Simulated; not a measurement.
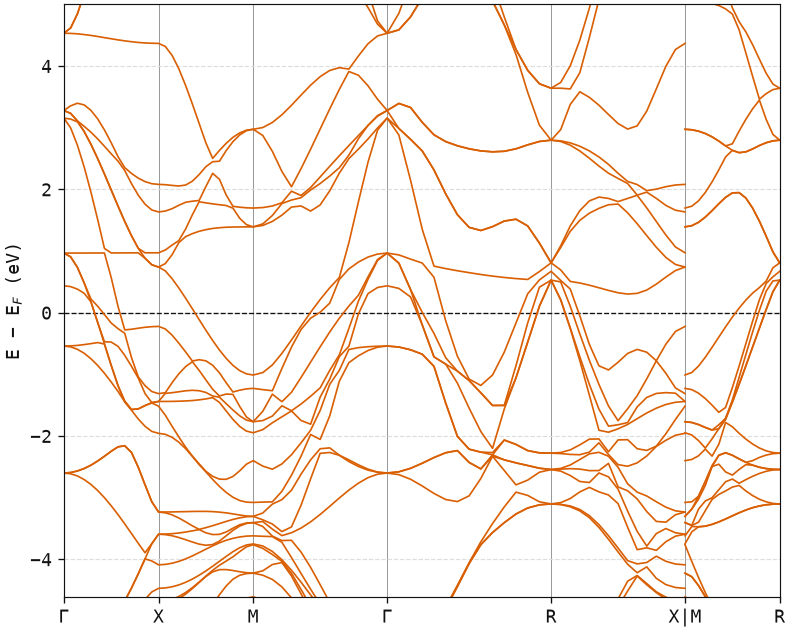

Band structure. Energies are counted from the Fermi level.

> Which Bravais lattice do the labels of the path belong to?

A simple cubic lattice: the path Γ–X–M–Γ–R–X|M–R runs through the special points of its Brillouin zone.

Structure: TaRh₃, space group Pm-3m, 4 atoms in the cell; cubic a = 3.860 Å.

Level of theory: PBEsol, built-in PAW, no spin polarisation, no spin-orbit coupling, 7×7×7 k mesh, 420 eV cutoff, Fermi-Dirac smearing of 0.05 eV.

> Is there a gap at the Fermi level?

A metal: 5 bands cross the Fermi level along this path.

> Which levels at R lie nearest to the Fermi level?

At R the nearest levels lie 2.28 eV below and 0.53 eV above the Fermi level.

Spin-orbit coupling is left out, which matters for Ta. The PAW data sets were made with another functional. The cell is at −3 GPa in this functional.

The PBEsol band structure behind this (4 atoms in its input) took 3.8 s of wall time on 2 threads of Intel Xeon Platinum 8488C (Sapphire Rapids), with a peak memory of 0.43 GiB. The host was shared with other jobs. The program was a development build.
